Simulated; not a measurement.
# Electronic density of states of GeS stack of four layers

GeS stack of four layers, with a = 3.862 Å and b = 3.868 Å in the plane. Calculated with the LDA functional (a plane-wave cutoff of 420 eV and 8 × 8 × 1 k-points). The curves are smoothed (Gaussian, σ = 0.17 eV). Zero is the top of the valence band.

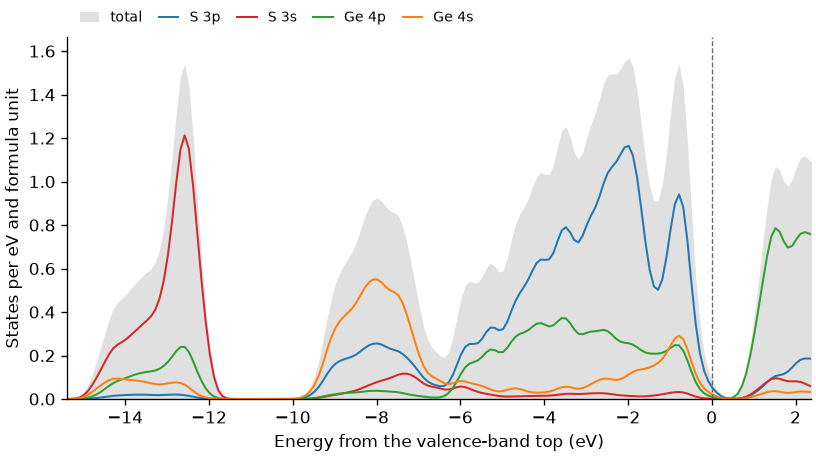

The uppermost 1 eV of the filled states is mainly S 3p (61 %) with Ge 4s (19 %) and Ge 4p (15 %). A gap of 0.9 eV follows; the lowest empty states (up to 1.5 eV above the edge) are mainly Ge 4p (72 %) with S 3p (12 %). Two groups of filled states stand apart in the plot, 2.5 eV from each other: 8 electrons per formula unit between −9.5 and 0.0 eV (S 3p leads) and 2 electrons per formula unit between −14.8 and −12.0 eV (S 3s leads).

LDA as a rule gives too small a gap.

Cost of the run (SCF, states at listed k-points and DOS, LDA, GeS, 16 atoms, k-mesh 8×8×1, cutoff 420 eV): 63 s of wall time on 4 threads of Intel Xeon at 2.70GHz, shared host.
